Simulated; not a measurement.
# CsGeCl3 (R3m): H_i (bond centre, by Cl), q = 0, part 2 of 2

How does the lattice of CsGeCl3 (R3m) respond to H_i (bond centre, by Cl) at charge 0, and which states lie at the filling edge? The model is a cell of 40 host atoms with 1 H put in.

Plane-wave PAW DFT, PBEsol; relaxation and single points of a defect supercell.

So far: Set-up; Relaxing the atoms, PBEsol.

**2. Relaxing the atoms, PBEsol (continued)**

Level of this step: plane-wave PAW DFT, PBEsol; relaxation of all atoms of a defect supercell.

Step by step (22 of 23):

| step | energy less that of the first step (eV) | largest force component (eV/Å) |
| --- | --- | --- |
| 1 | 0.0000 | 14.2135 |
| 2 | -3.3088 | 5.2931 |
| 3 | -4.4657 | 1.0380 |
| 4 | -4.2469 | 0.9014 |
| 5 | -4.5764 | 0.3094 |
| 6 | -4.5982 | 0.2335 |
| 7 | -4.6143 | 0.1977 |
| 8 | -4.6263 | 0.1195 |
| 9 | -4.6317 | 0.1112 |
| 10 | -4.6344 | 0.0995 |
| 11 | -4.6374 | 0.0322 |
| 13 | -4.6424 | 0.1193 |
| 14 | -4.6445 | 0.0846 |
| 15 | -4.6468 | 0.0342 |
| 16 | -4.6475 | 0.0971 |
| 17 | -4.6461 | 0.1006 |
| 18 | -4.6497 | 0.0600 |
| 19 | -4.6527 | 0.0485 |
| 20 | -4.6530 | 0.0398 |
| 21 | -4.6540 | 0.0492 |
| 22 | -4.6543 | 0.0224 |
| 23 | -4.6547 | 0.0168 |

Relaxation steps 4, 17 were tried and not accepted.

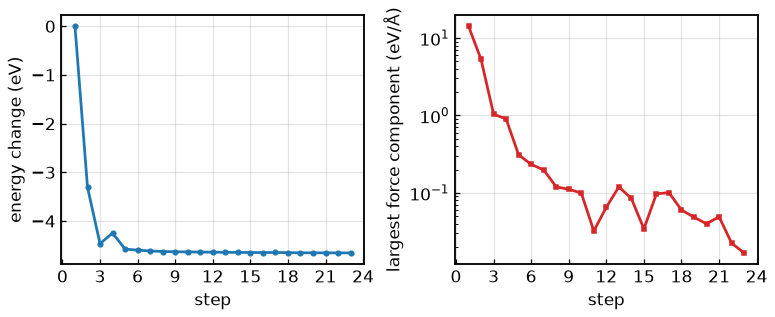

Energy and largest force along the relaxation.

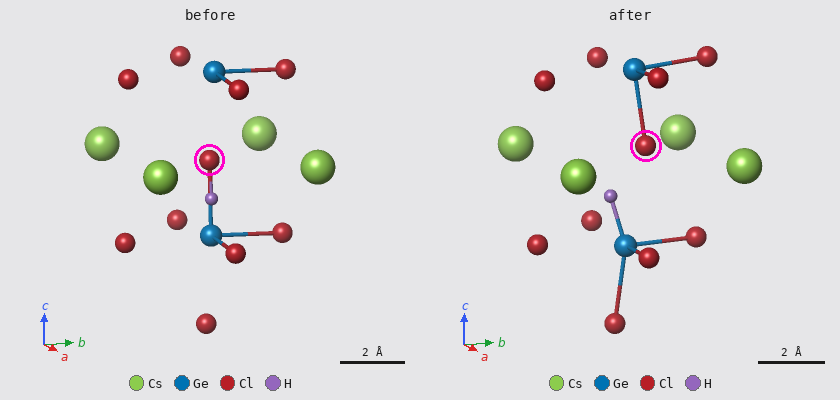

Before and after: the atoms that start within 5 Å of the centre. Cl13, which moves most, is ringed if it is among them. Bonds to atoms that aren't drawn are left out.

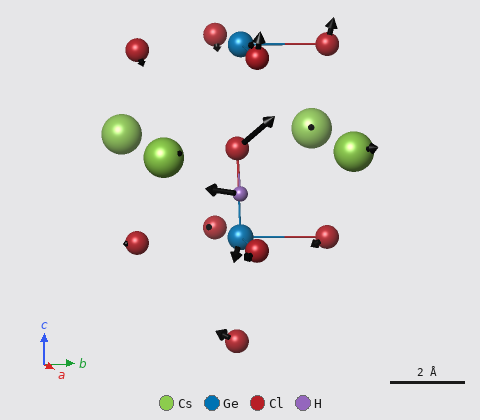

Displacements in the relaxation from the typed sites near the centre, exaggerated, the mean shift taken out; the longest in the cell stands for 0.81 Å. Bonds to atoms that aren't drawn are left out.

The atoms that moved most (Å, from the sites as typed, ahead of the random displacement, the mean shift of all atoms taken out):

| atom | dx | dy | dz | length |
| --- | --- | --- | --- | --- |
| Cl13 | 0.004 | -0.043 | 0.813 | 0.815 |
| H41 | -0.001 | -0.383 | -0.478 | 0.613 |
| Cl20 | 0.036 | -0.217 | 0.232 | 0.319 |
| Cl19 | -0.036 | -0.213 | 0.229 | 0.315 |
| Cl18 | -0.002 | -0.242 | -0.177 | 0.300 |
| Ge12 | 0.000 | 0.183 | -0.233 | 0.296 |
| Cs11 | -0.001 | 0.089 | 0.209 | 0.227 |
| Cl15 | -0.029 | -0.012 | -0.191 | 0.193 |

The largest force component ends at 0.0168 eV/Å, within the tolerance of 0.02 eV/Å. The energy fell by 4.65 eV, counted from the randomly displaced start.

Neighbours of H41 at the end:

| atom | distance (Å) |
| --- | --- |
| Ge12 | 1.599 |
| Cl13 | 2.063 |
| Cl35 | 2.837 |
| Cl4 | 2.838 |
| Cl14 | 3.075 |
| Cl15 | 3.077 |
| Cs21 | 3.490 |
| Cs31 | 3.952 |
| Cs1 | 3.956 |
| Cl18 | 3.993 |

**3. Single point**

The relaxed structure is kept and the sampling changed to a 2×2×2 shifted mesh. This run also reports how far each state near the gap is spread, and the spin density at the nuclei.

The sampling is now a 2×2×2 shifted mesh.

File q0_M1.point/input.yaml:

```yaml
crystal:
  checkpoint: "../q0_M1.relax.run"
  host: checkpoint
basis:
  ecutwfc: 420
  xc_grid: 2
hamiltonian:
  xc: pbesol
kpoints:
  mp_grid: { grid: [2, 2, 2], shift: [0.5, 0.5, 0.5] }
magnetization:
  spin_polarized: true
  initial_magnetization: 1
  spin_locking: { lock_magnetization: hard }
scf:
  occupations: { method: fermi_dirac, width: 0.01 }
  max_iter: 60
output:
  forces: true
  eigenvalues: true
  charged_corrections:
    epsilon: [5.05, 5.05, 4.92]
    static_epsilon: [20.45, 20.45, 16.14]
    defect_position: [0.253061, 0.753061, 0.366043]
  eigenstates: { localisation: true }
  populations: true
  efg: {}
checkpoint:
  read: "../q0_M1.relax.run"
  write: "../q0_M1.point.run"
  compress: false
  write_wavefunctions: false
  write_every: 100000
```

Started as:

```
$ dft run input.yaml --threads 4 --pin off --max-ram 6594MiB --backend cpu --events-out ev --progress --plain --runs-dir out
```

Numbers of over 12 decimals in the logs are rounded to 6 here.

Log:

```text
[...]
crystal.checkpoint: the structure is that of <dir>, a `relax` run, at its step 23: its result, under pbesol at a charge of 0 e; 41 atoms read, 0 with a starting moment; crystal.structure_sha256 for this input is
Cs: output.efg is read without spin–orbit coupling, which moves field gradients at and beside such atoms by some per cent and up to a factor of two; PAW files take it under magnetization.noncollinear and magnetization.spin_orbit
[...]
Crystal: 41 atoms, lattice volume = 1181.649 Å³
Basis set: ecut = 420 eV, 23073 PW (Γ), exchange–correlation on 144×144×144 points (8 copies of the dense FFT grid, shifted against one another)
Bands: 218, of which v1, the nominal top of the filled ones, is band 177 counted from 1 (176 counted from 0)
Symmetry: 1 space group operations
[...]
k-points: 4 of 8 (time reversal used)
[...]
Stability of the state it starts from, as read at its close in the collinear treatment: not read negative (Ritz values of 1 − χ₀K, real part plus size of imaginary part, from 1.0 to 1.8, by its mixing steps under no symmetry); [...]
Starting moments: Σ|m| = 1 μB on 41 of 41 sites; this step starts from the density that it was given
[...]
iter 1 solved again at ethr=9.34e-7 eV; its pass at ethr=3.10e-3 eV (dr2=3.30e-3 eV) is discarded
[...]
SCF iter   7: F=-104241.900158 eV  HF=-104241.900158 eV  |F-HF|=7.13e-10  |Δ(HF+E_count)|=   2.70e-8  Δρ=2.96e-7 (↑2.95e-7 ↓2.96e-7)  dr2=4.32e-9  dr2_m=6.63e-11  M=1.000 μB ∫|m|=1.061 μB  ethr=9.93e-12  ⟨swp⟩=3.1  Hψ=4664  notcnv=0
SCF 1 converged in 7 iterations: F = -104241.900158 eV  dr2 = 4.32e-9
[...]
SCF converged after 7 iterations
[...]
Magnetization: 1.0000 μB (177.0000 up, 176.0000 down)
Absolute magnetization: 1.0475 μB (∫|ρ↑−ρ↓|, with the PAW one-centre terms)
[...]
Per-site moments (μB) at R_I (Å): [(3.806178818619729e-5, 1.490580), (0.00660544, 0.989236), (0.0018172, 1.005985), [... 38 left out ...]
Free energy (F): -104241.900158 eV
[...]
Internal energy: -104241.900158 eV  (E = F + TS)
E sigma→0 (E₀):  -104241.900158 eV
Fermi energy:    5.406833 (↑ 6.021110, ↓ 4.738933) eV
[...]
--- Forces (eV/Å), atoms counted from 1 ---
  atom   1  Cs    -0.00112971     0.00330275    -0.00160659
  atom   2  Ge     0.00230569    -0.00428036    -0.00057216
  [... 1 atom left out ...]
  atom   4  Cl     0.00241853     0.00435578    -0.00806106
  [... 7 atoms left out ...]
  atom  12  Ge    -0.00023540    -0.00836322    -0.00489555
  atom  13  Cl     0.00037333    -0.01374065     0.03345523
  atom  14  Cl    -0.00705211     0.00643242     0.01754689
  atom  15  Cl     0.00706728     0.00621383     0.01756521
  [... 2 atoms left out ...]
  atom  18  Cl    -0.00015520     0.03855440    -0.03954039
  [... 12 atoms left out ...]
  atom  31  Cs     0.00079435     0.00335379    -0.00158772
  [... 3 atoms left out ...]
  atom  35  Cl    -0.00210932     0.00441839    -0.00766346
  [... 5 atoms left out ...]
  atom  41  H     -0.00012832    -0.02484879    -0.00038524
  max |Σ_I F_I| component: 2.52e-5 eV/Å
--- PAW observables at the nuclei: V_zz in 10²¹ V/m², potentials from the cell's mean, atoms counted from 1 ---
  atom   1  Cs V_zz =    -1.028475   η = 0.7826   by run symmetry: allowed
            electrostatic potential = -9372.815987 V   contact ρ = 1897980.902409 e/Å³   contact ρ_s (e/Å³): all electrons -0.006987, valence -0.006917
  [... 4 lines on atoms farther from the defect left out ...]
  atom   4  Cl V_zz =   +14.244589   η = 0.0231   by run symmetry: allowed
[...]
atom  12  Ge V_zz =   -22.959234   η = 0.0903   by run symmetry: allowed
[...]
atom  13  Cl V_zz =   +10.457316   η = 0.1651   by run symmetry: allowed
[...]
atom  14  Cl V_zz =   +16.329737   η = 0.0388   by run symmetry: allowed
[...]
atom  15  Cl V_zz =   +16.337604   η = 0.0390   by run symmetry: allowed
[...]
atom  18  Cl V_zz =   +14.756123   η = 0.0233   by run symmetry: allowed
[...]
atom  31  Cs V_zz =    -1.047374   η = 0.7211   by run symmetry: allowed
[...]
atom  35  Cl V_zz =   +14.239986   η = 0.0232   by run symmetry: allowed
[...]
atom  41  H  V_zz =    +0.900112   η = 0.0023   by run symmetry: allowed
[...]
--- Band table (eV; the first three rows and the last of 8) ---
[...]
[... further k-points left out ...]
--- Löwdin populations: 41 sites ---
  site symbol       q [e]    m [muB]
     0     Cs      8.2138    -0.0001
     1     Ge     13.5520     0.0182
  [... 1 atom left out ...]
     3     Cl      7.3490     0.0075
  [... 7 atoms left out ...]
    11     Ge     13.5539     0.3131
    12     Cl      7.3585     0.1041
    13     Cl      7.3336     0.0257
    14     Cl      7.3335     0.0259
  [... 2 atoms left out ...]
    17     Cl      7.3123     0.1478
  [... 12 atoms left out ...]
    30     Cs      8.2137    -0.0001
  [... 3 atoms left out ...]
    34     Cl      7.3490     0.0076
  [... 5 atoms left out ...]
    40      H      1.0231     0.1841
  spilling = 0.003740 (of n_electrons = 353.000000)
```

Run time: 2.6 min. Hardware: 4 threads of Arm Neoverse V1, shared host; peak memory 4.9 GiB.

The column dr2 measures how far the density is from self-consistency, as an energy; F and HF (Harris–Foulkes) agree once it is small.

Under PBEsol at a 2×2×2 shifted mesh the largest force component on this structure is 0.04 eV/Å.

States next to the filling edge at the first k-point, on the run's own zero (eigenstates.tsv). The participation number counts the atoms that a state is spread over, of 41; bands count from 0.

| spin | band | energy (eV) | occupation | participation | largest share on | share |
| --- | --- | --- | --- | --- | --- | --- |
| down | 170 | 2.780 | 1.00 | 24.0 | Ge32 | 0.07 |
| down | 171 | 2.862 | 1.00 | 24.5 | Ge22 | 0.10 |
| down | 172 | 3.201 | 1.00 | 19.9 | Ge27 | 0.14 |
| down | 173 | 3.430 | 1.00 | 18.7 | Ge37 | 0.09 |
| down | 174 | 3.515 | 1.00 | 18.9 | Ge17 | 0.11 |
| down | 175 | 3.913 | 1.00 | 23.3 | Ge17 | 0.08 |
| down | 176 | 5.561 | 0.00 | 7.4 | Ge12 | 0.24 |
| down | 177 | 6.851 | 0.00 | 19.6 | Ge27 | 0.10 |
| down | 178 | 6.890 | 0.00 | 13.8 | Ge22 | 0.15 |
| down | 179 | 7.158 | 0.00 | 14.3 | Ge2 | 0.12 |
| down | 180 | 7.187 | 0.00 | 17.2 | Ge27 | 0.14 |
| up | 171 | 2.832 | 1.00 | 24.9 | Ge22 | 0.09 |
| up | 172 | 3.163 | 1.00 | 19.6 | Ge27 | 0.14 |
| up | 173 | 3.421 | 1.00 | 18.7 | Ge37 | 0.09 |
| up | 174 | 3.469 | 1.00 | 19.4 | Ge22 | 0.11 |
| up | 175 | 3.877 | 1.00 | 23.9 | Ge27 | 0.08 |
| up | 176 | 5.142 | 1.00 | 7.5 | Ge12 | 0.23 |
| up | 177 | 6.819 | 0.00 | 20.6 | Ge22 | 0.08 |
| up | 178 | 6.878 | 0.00 | 14.4 | Ge22 | 0.15 |
| up | 179 | 7.124 | 0.00 | 15.6 | Ge2 | 0.11 |
| up | 180 | 7.172 | 0.00 | 20.2 | Ge27 | 0.11 |
| up | 181 | 7.185 | 0.00 | 17.8 | Ge37 | 0.09 |

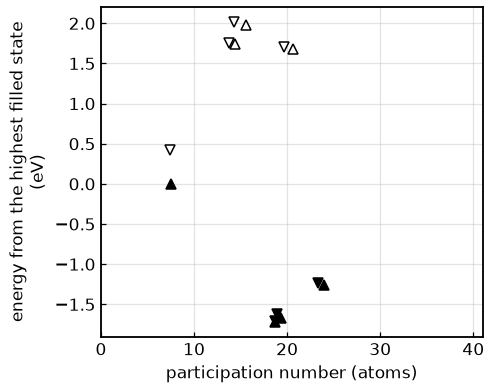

States next to the filling edge at the first k-point: energy against spread. Filled marks are occupied, open marks empty; triangles up and down are the spins.

Under PBEsol at the first k-point of a 2×2×2 shifted mesh, the highest filled state is spin up, spread over 8 of 41 atoms, and the lowest empty one, 0.42 eV above it, is spin down, spread over 7 of 41 atoms.

Löwdin populations of the atoms near the centre, and their excess over far atoms of the same element, which can also hold differences between inequivalent host sites (the log counts sites from 0):

| atom | distance from the centre (Å) | electrons | excess |
| --- | --- | --- | --- |
| H41 | 0.61 | 1.023 | - |
| Ge12 | 1.47 | 13.554 | 0.003 |
| Cl13 | 1.83 | 7.358 | 0.000 |
| Cl14 | 2.67 | 7.334 | -0.025 |
| Cl15 | 2.67 | 7.333 | -0.025 |
| Cl35 | 3.19 | 7.349 | -0.009 |
| Cl4 | 3.19 | 7.349 | -0.009 |
| Cs31 | 3.92 | 8.214 | -0.004 |

The largest moments in the atoms' spheres: Cl18 0.14, H41 0.13, Cl13 0.07, Ge12 0.05, Ge17 0.04, Cl15 0.02 μB.

Isotropic hyperfine couplings from the contact spin densities (Fermi contact term with core polarisation, no dipolar part), the largest:

| atom | isotope | distance from the centre (Å) | contact spin density (e/Å³) | A (MHz) |
| --- | --- | --- | --- | --- |
| Ge12 | 73Ge | 1.47 | 20.0 | -463.3 |
| H41 | 1H | 0.61 | 0.606 | 401.2 |
| Ge17 | 73Ge | 4.11 | 4.56 | -105.7 |
| Cl18 | 35Cl | 3.97 | 1.42 | 92.1 |
| Cl13 | 35Cl | 1.83 | 1.09 | 70.7 |
| Cl15 | 35Cl | 2.67 | 0.380 | 24.7 |
| Cl14 | 35Cl | 2.67 | 0.379 | 24.6 |
| Ge32 | 73Ge | 5.39 | 0.332 | -7.7 |
| Ge2 | 73Ge | 5.38 | 0.328 | -7.6 |
| Cl4 | 35Cl | 3.19 | 0.112 | 7.3 |

**4. What came out**

| Item | Value |
| --- | --- |
| charge | 0 |
| total moment | 1.00 μB, locked in the input |
| energy gained in the first finished relaxation of this state as set up | 4.65 eV, from the start as set up |
| largest displacement from the places given at the start | 0.81 Å |
| neighbours of H41 | Ge 1.60, Cl 2.06, Cl 2.84, Cl 2.84, Cl 3.08, Cl 3.08 Å |
| highest filled state at the first k-point | spin up, spread over 8 of 41 atoms |
| lowest empty state at the first k-point | 0.42 eV above it, spin down, spread over 7 of 41 atoms |
| largest contact hyperfine coupling | -463 MHz (73Ge, Ge12) |

In words: At charge 0 the cell relaxes by 4.65 eV from its start (a figure that depends in part on that start) in its first finished relaxation; after the last one (PBEsol) atoms stand up to 0.81 Å from the places given at the start; at the first k-point the highest filled state is spread over 8 of 41 atoms and the lowest empty one lies 0.42 eV above it. The energy fell by 4.655 eV from the randomly displaced start; against the sites as typed, Cl13 ends farthest off, by 0.81 Å, once the mean shift is taken out. H41 ends 0.61 Å from where it was put, so the defect's name tells the start alone. Keep in mind: PBEsol makes the gap too small and tends to spread out bound carriers; spin–orbit coupling, which can matter with heavy atoms, is left out.

[Logs are printed without paths, hosts, clocks, repeated set-up lines and the standing remarks that a program may print on its own settings, such as how far it seeks lower states.]

[Hosts, paths, dates, database ids (printed as entryN), source tags and the programs' standing remarks are cut or masked in the printed files.]

[A defect's name tells the site on which it was built; relaxed atoms can leave that site.]

[For some hosts the program warned that the k-mesh of the response run may be too coarse for force constants and the static dielectric constant; such warnings are not shown here.]
